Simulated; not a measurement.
Geometry relaxation, with input and output: Gd2Zn6Ge3 (part 1 of 3)

- system: Gd2Zn6Ge3 (11 atoms in the cell)
- method: DFT PBEsol, scalar-relativistic, plane waves, PAW, spin-polarised

The structure derives from an entry of the Crystallography Open Database. Figures and captions count atoms from 1; the log counts them from 0 in places.

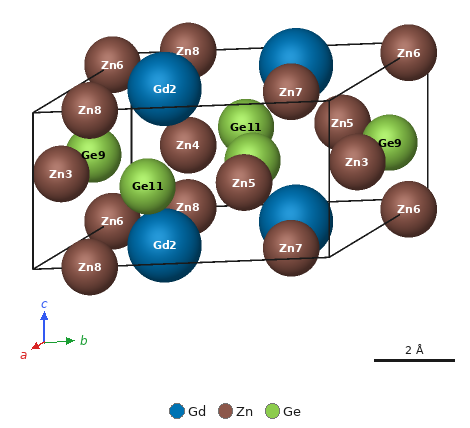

Figure 1. The input geometry (spheres-only view of the cell of the calculation, seen slightly off an axis; atoms are numbered from 1 in the order of the input). An atom can appear more than once, as a periodic image.

Input file:
```yaml
crystal:
  lattice:
    - [7.61912883, 0.0, 0.0]
    - [-3.80956442, 6.59835912, 0.0]
    - [0.0, 0.0, 4.04288708]
  atoms:
    - { symbol: Gd, position: [0.3333333333, 0.6666666667, 0.0], spin: 7.63 }
    - { symbol: Gd, position: [0.6666666667, 0.3333333333, 0.0], spin: 7.63 }
    - { symbol: Zn, position: [0.71285, 0.0, 0.5] }
    - { symbol: Zn, position: [0.28715, 0.28715, 0.5] }
    - { symbol: Zn, position: [0.0, 0.71285, 0.5] }
    - { symbol: Zn, position: [0.19165, 0.0, 0.0] }
    - { symbol: Zn, position: [0.80835, 0.80835, 0.0] }
    - { symbol: Zn, position: [0.0, 0.19165, 0.0] }
    - { symbol: Ge, position: [0.38715, 0.0, 0.5] }
    - { symbol: Ge, position: [0.61285, 0.61285, 0.5] }
    - { symbol: Ge, position: [0.0, 0.38715, 0.5] }
basis:
  ecutwfc: 420
kpoints:
  mp_grid: { grid: [6, 6, 8] }
hamiltonian:
  xc: pbesol
scf:
  occupations: { method: gaussian, width: 0.05 }
  lower_state_search: "off"
output:
  forces: true
  stress: true
  eigenvalues: true
  populations: true
  hubbard: { sites: [{ species: Gd, l: f }] }
magnetization:
  spin_polarized: true
relax:
  adjacent_minimum: "off"
  f_tol: 0.005
  max_steps: 80
  cell: { stress_tol: 0.05 }
```

Run on 8 threads of Arm Neoverse V1, 24 GiB of memory available, shared host.

Command:
```bash
dft run input.yaml --threads 8 --pin off --max-ram 14336MiB --backend cpu --events-out ev --progress --plain --runs-dir out
```

What the program printed:
```
Gd: projections on atomic orbitals take those of the free atom [Kr 4d10] 4f7 5s2 5p6 5d1 6s2, of charge +0.00 (hamiltonian.pseudopotentials.projection_atoms); the dataset's partial waves leave at most 2.5e-4 of an orbital's norm unspanned inside its sphere
Engine: dft, aarch64-unknown-linux-gnu
Pseudopotentials: kind: paw
Pseudopotential: Gd, paw, valence charge 18, recommended cutoff 420 eV (normal), Gd.paw
Pseudopotential: Zn, paw, valence charge 12, recommended cutoff 420 eV (normal), Zn.paw
Pseudopotential: Ge, paw, valence charge 14, recommended cutoff 420 eV (normal), Ge.paw
Functional definition: PBEsol
  exchange = pbesol_x
  correlation = pbesol_c
Crystal: 11 atoms, lattice volume = 203.251 Å³
Basis set: ecut = 420 eV, 3967 PW (Γ), exchange–correlation on 108×108×60 points (8 copies of the dense FFT grid, shifted against one another)
Bands: 100, of which v1, the nominal top of the filled ones, is band 75 counted from 1 (74 counted from 0)
Symmetry: 12 space group operations
Space group: P-62m (ITA 189), of the structure as read, at distance tolerance 5.9e-5 Å
Magnetic group: BNS 189.221 (UNI 1451), of the structure as read, at distance tolerance 5.9e-5 Å
k-points: 35 of 288 (time reversal used)
Non-local potential: Gd, projectors of the file, l = 0: 3, l = 1: 2, l = 2: 2, l = 3: 3
Non-local potential: Zn, projectors of the file, l = 0: 2, l = 1: 2, l = 2: 3, l = 3: 1
Non-local potential: Ge, projectors of the file, l = 0: 2, l = 1: 2, l = 2: 3, l = 3: 1
PAW form: soft (Blöchl's): semilocal exchange-correlation on the pseudo side does not see the compensation charge
PAW frozen core: Gd, regenerated for the run's functional, and the local potential with it (the file was generated under x = pbe(κ = 0.804, μ = 0.2195149727645171), c = pbe(β = 0.06672455060314922))
PAW frozen core: Zn, regenerated for the run's functional, and the local potential with it (the file was generated under x = pbe(κ = 0.804, μ = 0.2195149727645171), c = pbe(β = 0.06672455060314922))
PAW frozen core: Ge, regenerated for the run's functional, and the local potential with it (the file was generated under x = pbe(κ = 0.804, μ = 0.2195149727645171), c = pbe(β = 0.06672455060314922))
PAW one-centre angular grid: Gd, 590 points (default); XC on 64 Gauss nodes
PAW one-centre angular grid: Zn, 590 points (default); XC on 64 Gauss nodes
PAW one-centre angular grid: Ge, 590 points (default); XC on 64 Gauss nodes
Initial density: superposition of atomic densities (chi_scale 0.1, normalization cell, long waves kept (reshape's long-wave potential 0.04 eV rms))
Starting moments: Σ|m| = 15.26 μB on 2 of 11 sites
Initial wavefunctions: pseudopotential atomic-orbital guess
Functional: x = pbesol(κ = 0.804, μ = 0.12345679012345678), c = pbesol(β = 0.046)
SCF iter   1: F=—  HF=-50912.929625 eV  |F-HF|=—  |Δ(HF+E_count)|=         —  Δρ=1.86e-1 (↑1.42e-1 ↓1.86e-1)  dr2=2.87e2  dr2_m=7.47e0  M=8.267 μB ∫|m|=8.377 μB  β_m=0.05  ethr=3.10e-3  ⟨swp⟩=6.0  Hψ=27268  notcnv=0  defer=6
Mixer restart at iter 1: flushing history
preconditioner: auto → Kerker (q_TF=auto, 2.594 Å⁻¹)  [metal: Δε(μ)=0.000 eV  Ē_g=12.106 eV  σ=0.050 eV  W_gap=0.00  n_scr=68 (ndim 8)  ℏωp=31.5 eV  f_vac=0.000  D(μ)=83.86/eV (n_scr^D=2230)]
spin=Collinear: Kerker preconditioning applied to the charge; magnetization (m = ρ↑ − ρ↓) channel mixes plain (no charge-response kernel on spin).
SCF iter   2: F=—  HF=-50907.490718 eV  |F-HF|=—  |Δ(HF+E_count)|=    5.44e0  Δρ=1.39e-1 (↑1.22e-1 ↓1.39e-1)  dr2=2.90e1  dr2_m=2.86e1  M=13.964 μB ∫|m|=14.658 μB  β_m=0.42  ethr=3.10e-3  ⟨swp⟩=3.3  Hψ=11156  notcnv=0  defer=1006
Mixer restart at iter 2: flushing history
SCF iter   3: F=—  HF=-50905.306144 eV  |F-HF|=—  |Δ(HF+E_count)|=    2.18e0  Δρ=8.67e-2 (↑7.47e-2 ↓8.67e-2)  dr2=2.08e1  dr2_m=1.05e1  M=13.883 μB ∫|m|=14.306 μB  β_m=0.89  ethr=3.10e-3  ⟨swp⟩=2.3  Hψ=14222  notcnv=0  defer=910
Mixer restart at iter 3: flushing history
SCF iter   4: F=—  HF=-50902.069707 eV  |F-HF|=—  |Δ(HF+E_count)|=    3.24e0  Δρ=2.64e-2 (↑2.00e-2 ↓2.64e-2)  dr2=1.13e1  dr2_m=4.08e-1  M=13.714 μB ∫|m|=13.998 μB  β_m=1.00  ethr=3.10e-3  ⟨swp⟩=2.5  Hψ=13091  notcnv=0  defer=903
SCF iter   5: F=—  HF=-50902.768185 eV  |F-HF|=—  |Δ(HF+E_count)|=   6.98e-1  Δρ=1.67e-2 (↑8.62e-3 ↓1.67e-2)  dr2=2.41e0  dr2_m=1.42e-1  M=13.967 μB ∫|m|=14.173 μB  β_m=1.00  ethr=3.10e-3  ⟨swp⟩=2.7  Hψ=9918  notcnv=0  defer=915
SCF iter   6: F=—  HF=-50904.144509 eV  |F-HF|=—  |Δ(HF+E_count)|=    1.38e0  Δρ=7.69e-3 (↑4.82e-3 ↓7.69e-3)  dr2=3.03e-1  dr2_m=1.22e-2  M=13.745 μB ∫|m|=13.938 μB  β_m=0.30  ethr=1.61e-3  ⟨swp⟩=3.0  Hψ=12500  notcnv=0  defer=916
SCF iter   7: F=—  HF=-50905.438432 eV  |F-HF|=—  |Δ(HF+E_count)|=    1.29e0  Δρ=1.07e-2 (↑5.01e-3 ↓1.07e-2)  dr2=3.83e-1  dr2_m=6.12e-2  M=13.999 μB ∫|m|=14.252 μB  β_m=1.00  ethr=2.02e-4  ⟨swp⟩=3.0  Hψ=13774  notcnv=0  defer=905
SCF iter   8: F=—  HF=-50905.845111 eV  |F-HF|=—  |Δ(HF+E_count)|=   4.07e-1  Δρ=3.75e-3 (↑3.75e-3 ↓3.67e-3)  dr2=1.54e-1  dr2_m=6.94e-5  M=14.001 μB ∫|m|=14.268 μB  β_m=1.00  ethr=2.02e-4  ⟨swp⟩=2.6  Hψ=8694  notcnv=0  defer=903
SCF iter   9: F=—  HF=-50906.143515 eV  |F-HF|=—  |Δ(HF+E_count)|=   2.98e-1  Δρ=3.60e-3 (↑1.85e-3 ↓3.60e-3)  dr2=3.04e-2  dr2_m=7.49e-3  M=13.967 μB ∫|m|=14.187 μB  β_m=0.30  ethr=1.03e-4  ⟨swp⟩=2.6  Hψ=12640  notcnv=0  defer=904
Mixer restart at iter 9: flushing history
spin-set hold released at iteration 9 (site moments contracting): the magnetisation degrees of freedom join the quasi-Newton model from the next iteration; the mixer history was flushed
SCF iter  10: F=—  HF=-50906.329036 eV  |F-HF|=—  |Δ(HF+E_count)|=   1.86e-1  Δρ=2.11e-3 (↑1.47e-3 ↓2.11e-3)  dr2=1.21e-2  dr2_m=2.27e-3  M=13.977 μB ∫|m|=14.204 μB  β_m=0.65  ethr=2.03e-5  ⟨swp⟩=2.1  Hψ=10469  notcnv=0  defer=904
SCF iter  11: F=—  HF=-50906.526763 eV  |F-HF|=—  |Δ(HF+E_count)|=   1.98e-1  Δρ=2.90e-3 (↑9.33e-4 ↓2.90e-3)  dr2=3.13e-2  dr2_m=1.99e-3  M=13.963 μB ∫|m|=14.168 μB  β_m=0.49  ethr=8.04e-6  ⟨swp⟩=2.4  Hψ=12219  notcnv=0  defer=904
SCF iter  12: F=—  HF=-50906.519086 eV  |F-HF|=—  |Δ(HF+E_count)|=   7.68e-3  Δρ=7.41e-4 (↑3.50e-4 ↓7.41e-4)  dr2=1.78e-3  dr2_m=2.30e-4  M=13.987 μB ∫|m|=14.224 μB  β_m=0.64  ethr=8.04e-6  ⟨swp⟩=2.5  Hψ=13666  notcnv=0  defer=906
SCF iter  13: F=—  HF=-50906.518890 eV  |F-HF|=—  |Δ(HF+E_count)|=   1.96e-4  Δρ=3.84e-4 (↑1.28e-4 ↓3.84e-4)  dr2=5.77e-4  dr2_m=4.95e-5  M=13.986 μB ∫|m|=14.223 μB  β_m=0.82  ethr=1.18e-6  ⟨swp⟩=2.1  Hψ=9847  notcnv=0  defer=906
SCF iter  14: F=—  HF=-50906.518826 eV  |F-HF|=—  |Δ(HF+E_count)|=   6.35e-5  Δρ=1.34e-4 (↑8.63e-5 ↓1.34e-4)  dr2=1.09e-4  dr2_m=1.70e-6  M=13.985 μB ∫|m|=14.222 μB  β_m=0.83  ethr=3.84e-7  ⟨swp⟩=2.1  Hψ=10589  notcnv=0  defer=906
SCF iter  15: F=—  HF=-50906.518813 eV  |F-HF|=—  |Δ(HF+E_count)|=   1.29e-5  Δρ=4.79e-5 (↑3.45e-5 ↓4.79e-5)  dr2=2.57e-5  dr2_m=5.32e-7  M=13.984 μB ∫|m|=14.219 μB  β_m=0.77  ethr=7.23e-8  ⟨swp⟩=2.0  Hψ=11297  notcnv=0  defer=906
SCF iter  16: F=—  HF=-50906.518762 eV  |F-HF|=—  |Δ(HF+E_count)|=   5.12e-5  Δρ=5.70e-5 (↑2.38e-5 ↓5.70e-5)  dr2=1.96e-5  dr2_m=7.45e-7  M=13.984 μB ∫|m|=14.219 μB  β_m=0.82  ethr=1.71e-8  ⟨swp⟩=2.0  Hψ=11267  notcnv=0  defer=906
SCF iter  17: F=—  HF=-50906.518761 eV  |F-HF|=—  |Δ(HF+E_count)|=   8.06e-7  Δρ=3.60e-5 (↑3.13e-5 ↓3.60e-5)  dr2=7.97e-6  dr2_m=7.33e-8  M=13.984 μB ∫|m|=14.219 μB  β_m=0.63  ethr=1.31e-8  ⟨swp⟩=2.0  Hψ=9422  notcnv=0  defer=906
SCF iter  18: F=—  HF=-50906.518758 eV  |F-HF|=—  |Δ(HF+E_count)|=   2.79e-6  Δρ=4.43e-6 (↑3.17e-6 ↓4.43e-6)  dr2=1.78e-7  dr2_m=1.16e-8  M=13.984 μB ∫|m|=14.219 μB  β_m=0.82  ethr=5.32e-9  ⟨swp⟩=2.0  Hψ=9525  notcnv=0  defer=906
SCF iter  19: F=-50906.518758 eV  HF=-50906.518758 eV  |F-HF|=2.59e-8  |Δ(HF+E_count)|=   3.40e-8  Δρ=5.32e-6 (↑1.33e-6 ↓5.32e-6)  dr2=5.39e-8  dr2_m=1.18e-8  M=13.984 μB ∫|m|=14.219 μB  ethr=6.67e-11  ⟨swp⟩=11.9  Hψ=35443  notcnv=0
SCF 1 converged in 19 iterations: F = -50906.518758 eV  dr2 = 5.39e-8
  greatest PAW one-centre occupation: 0.998 electrons in one spin orbital (limit 2), on the Ge atom at site 9 (counted from 0), in its partial waves of l = 2
relax step   1: F+E_penalty+E_count = -50906.51875830 eV  Δ(F+E_penalty+E_count) = +0.000e0 eV  max|allowed force component| = 1.250e-1 eV/Å  Δτ_max = 0.0000 Å  P = -3.987 GPa  Ω = 203.251 Å³  (19 SCF iters, dr2 threshold 1.00e-7 eV, accepted)
Crystal: 11 atoms, lattice volume = 192.475 Å³
Basis set: ecut = 420 eV, 3805 PW (Γ), exchange–correlation on 108×108×60 points (8 copies of the dense FFT grid, shifted against one another)
Initial density: handed on by an earlier stage of this run
Starting moments: Σ|m| = 15.26 μB on 2 of 11 sites; this step starts from the density that it was given
Initial wavefunctions: those handed on with the density
iter 1 solved again at ethr=1.78e-4 eV; its pass at ethr=3.10e-3 eV (dr2=2.67e-1 eV) is discarded
SCF iter   1: F=—  HF=-50906.692475 eV  |F-HF|=—  |Δ(HF+E_count)|=         —  Δρ=7.71e-3 (↑5.88e-3 ↓7.71e-3)  dr2=2.69e-1  dr2_m=5.34e-2  M=14.011 μB ∫|m|=14.271 μB  β_m=0.30  ethr=1.78e-4  ⟨swp⟩=2.2  Hψ=29034  notcnv=0
preconditioner: auto → Kerker (q_TF=auto, 2.617 Å⁻¹)  [metal: Δε(μ)=0.029 eV  Ē_g=13.970 eV  σ=0.050 eV  W_gap=0.31  n_scr=68 (ndim 8)  ℏωp=32.3 eV  f_vac=0.000  D(μ)=1.13/eV (n_scr^D=6)]
spin=Collinear: Kerker preconditioning applied to the charge; magnetization (m = ρ↑ − ρ↓) channel mixes plain (no charge-response kernel on spin).
SCF iter   2: F=—  HF=-50906.673903 eV  |F-HF|=—  |Δ(HF+E_count)|=   1.86e-2  Δρ=4.86e-3 (↑4.03e-3 ↓4.86e-3)  dr2=1.42e-1  dr2_m=2.76e-2  M=14.001 μB ∫|m|=14.251 μB  β_m=0.49  ethr=1.78e-4  ⟨swp⟩=2.0  Hψ=8745  notcnv=0
SCF iter   3: F=—  HF=-50906.663997 eV  |F-HF|=—  |Δ(HF+E_count)|=   9.91e-3  Δρ=2.64e-3 (↑1.49e-3 ↓2.64e-3)  dr2=4.37e-2  dr2_m=4.26e-3  M=13.993 μB ∫|m|=14.248 μB  β_m=0.47  ethr=9.48e-5  ⟨swp⟩=2.1  Hψ=8744  notcnv=0
SCF iter   4: F=—  HF=-50906.656402 eV  |F-HF|=—  |Δ(HF+E_count)|=   7.60e-3  Δρ=8.74e-4 (↑4.21e-4 ↓8.74e-4)  dr2=5.47e-3  dr2_m=2.84e-4  M=13.978 μB ∫|m|=14.214 μB  β_m=0.49  ethr=2.91e-5  ⟨swp⟩=2.5  Hψ=13098  notcnv=0  defer=276
SCF iter   5: F=—  HF=-50906.656107 eV  |F-HF|=—  |Δ(HF+E_count)|=   2.95e-4  Δρ=4.65e-4 (↑4.65e-4 ↓4.16e-4)  dr2=1.69e-3  dr2_m=4.94e-5  M=13.981 μB ∫|m|=14.223 μB  β_m=0.60  ethr=3.65e-6  ⟨swp⟩=2.0  Hψ=8471  notcnv=0  defer=285
SCF iter   6: F=—  HF=-50906.655961 eV  |F-HF|=—  |Δ(HF+E_count)|=   1.46e-4  Δρ=1.22e-4 (↑1.04e-4 ↓1.22e-4)  dr2=2.03e-4  dr2_m=9.61e-7  M=13.980 μB ∫|m|=14.218 μB  β_m=0.72  ethr=1.12e-6  ⟨swp⟩=2.0  Hψ=10259  notcnv=0  defer=285
SCF iter   7: F=—  HF=-50906.655875 eV  |F-HF|=—  |Δ(HF+E_count)|=   8.58e-5  Δρ=8.01e-5 (↑8.01e-5 ↓7.77e-5)  dr2=4.30e-5  dr2_m=1.92e-7  M=13.979 μB ∫|m|=14.217 μB  β_m=0.65  ethr=1.36e-7  ⟨swp⟩=2.0  Hψ=11199  notcnv=0  defer=285
SCF iter   8: F=—  HF=-50906.655864 eV  |F-HF|=—  |Δ(HF+E_count)|=   1.11e-5  Δρ=5.34e-5 (↑4.17e-5 ↓5.34e-5)  dr2=1.48e-5  dr2_m=8.98e-7  M=13.979 μB ∫|m|=14.217 μB  β_m=0.76  ethr=2.87e-8  ⟨swp⟩=2.0  Hψ=11175  notcnv=0  defer=285
SCF iter   9: F=—  HF=-50906.655864 eV  |F-HF|=—  |Δ(HF+E_count)|=   6.44e-7  Δρ=3.03e-5 (↑2.32e-5 ↓3.03e-5)  dr2=5.29e-6  dr2_m=1.69e-7  M=13.979 μB ∫|m|=14.217 μB  β_m=0.67  ethr=9.85e-9  ⟨swp⟩=2.0  Hψ=11141  notcnv=0  defer=285
iter 10 did not close the SCF: its close was put off until two iterations running show no level that it waits for move by more than its bar (scf_convergence_deferred on its scf_iter line)
SCF iter  10: F=-50906.655862 eV  HF=-50906.655863 eV  |F-HF|=1.02e-6  |Δ(HF+E_count)|=   1.87e-6  Δρ=1.47e-5 (↑8.98e-6 ↓1.47e-5)  dr2=1.01e-6  dr2_m=5.06e-8  M=13.979 μB ∫|m|=14.217 μB  β_m=0.64  ethr=7.33e-10  ⟨swp⟩=7.6  Hψ=34384  notcnv=0
iter 11 did not close the SCF: its close was put off until two iterations running show no level that it waits for move by more than its bar (scf_convergence_deferred on its scf_iter line)
SCF iter  11: F=-50906.655862 eV  HF=-50906.655862 eV  |F-HF|=1.38e-7  |Δ(HF+E_count)|=   1.92e-7  Δρ=5.41e-6 (↑5.10e-6 ↓5.41e-6)  dr2=1.86e-7  dr2_m=3.15e-10  M=13.979 μB ∫|m|=14.217 μB  β_m=0.63  ethr=6.76e-10  ⟨swp⟩=2.6  Hψ=23855  notcnv=0
SCF iter  12: F=-50906.655862 eV  HF=-50906.655862 eV  |F-HF|=3.33e-8  |Δ(HF+E_count)|=   1.81e-8  Δρ=2.77e-6 (↑1.81e-6 ↓2.77e-6)  dr2=6.34e-8  dr2_m=1.67e-9  M=13.979 μB ∫|m|=14.217 μB  ethr=1.24e-10  ⟨swp⟩=2.0  Hψ=19512  notcnv=0
SCF 2 converged in 12 iterations: F = -50906.655862 eV  dr2 = 6.34e-8
[... from here on the iterations of each SCF are left out, up to the last one ...]
```

The PBEsol cell relaxation behind this (11 atoms in its input) needed 3.4 min on 8 threads of Arm Neoverse V1. The machine was shared with other jobs. The program was a development build.
